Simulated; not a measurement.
# Electronic density of states of CuAu

CuAu in the tetragonal space group P4/mmm, a = 2.811 Å and c = 3.685 Å. An r²SCAN calculation by the program (a plane-wave cutoff of 500 eV and 14 × 14 × 10 k-points); the density of states was taken on 24 × 24 × 18 k-points. Zero is the Fermi level. Much of the empty weight without a curve is what the projection leaves unassigned; the run counts them as Au 6p and Cu 4p, though other empty shells have a part in them.

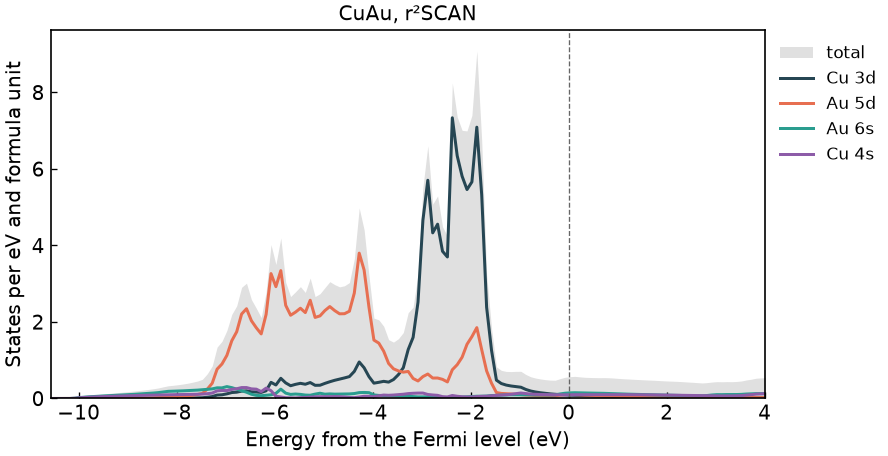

At the Fermi level the density of states is 0.57 states per eV and formula unit, a mix of Au 6s (25 %), Au 5d (18 %) and Cu 4s (18 %). The highest peak of filled states in the plot, at about −1.9 eV, is mostly Cu 3d (78 %) with Au 5d (20 %).

r²SCAN puts filled localised shells such as Au 5d too close to the Fermi level. Spin–orbit coupling is left out; it splits the Au 5d level in two, over 1 eV apart.

Measured cost: 30 s on 2 threads of Arm Neoverse V2, shared host (SCF, bands and DOS, r2SCAN, CuAu, 2 atoms, k-mesh 14×14×10, cutoff 500 eV, dense mesh 24×24×18).
